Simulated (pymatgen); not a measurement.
# AgO: X-ray and neutron lines compared

AgO, monoclinic, space group C2/c (No. 15), a = 5.852 Å, b = 3.478 Å, c = 5.495 Å and β = 107.5°. The two patterns below are simulations from the same structure, for Cu Kα radiation (1.5418 Å) and neutrons of 2.52 Å (without magnetic scattering). The axis d doesn’t depend on the wavelength, so lines of the same planes stand at the same place.

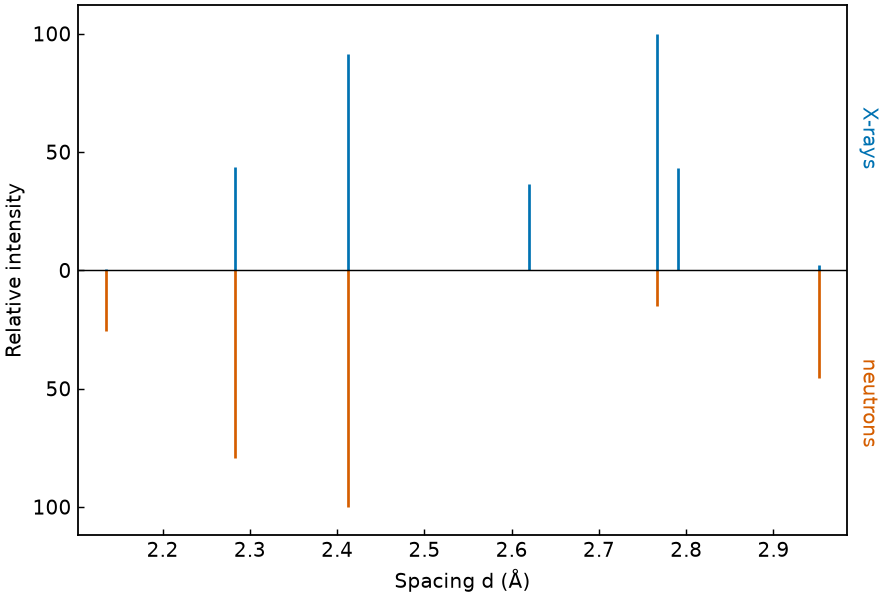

In the range that both cover, (111̄) (d = 2.767 Å) is the strongest line with X-rays and (111) (d = 2.413 Å) with neutrons. (110) goes from 2 % with X-rays to 45 % with neutrons. (111̄) goes from 100 % with X-rays to 15 % with neutrons. X-rays scatter from electrons, so Ag with 47 of them outweighs O with 8, and the atoms' scattering falls off towards small d. Neutrons scatter from nuclei, without such a fall-off, and with scattering lengths that have nothing to do with the number of electrons: 5.9 fm for Ag and 5.8 fm for O. The X-ray pattern was computed with the atoms at rest, the neutron pattern with B factors of 0.5 to 0.9 Å². Both patterns are scaled to their strongest line in the range shown; lines under about 0.5 % are missing.

What the underlying runs cost (pymatgen, AgO), all on 1 thread of Arm Neoverse V1, shared host:

| run | wall time |
| --- | --- |
| X-ray powder pattern | 1.5 s |
| neutron powder pattern | 1.5 s |
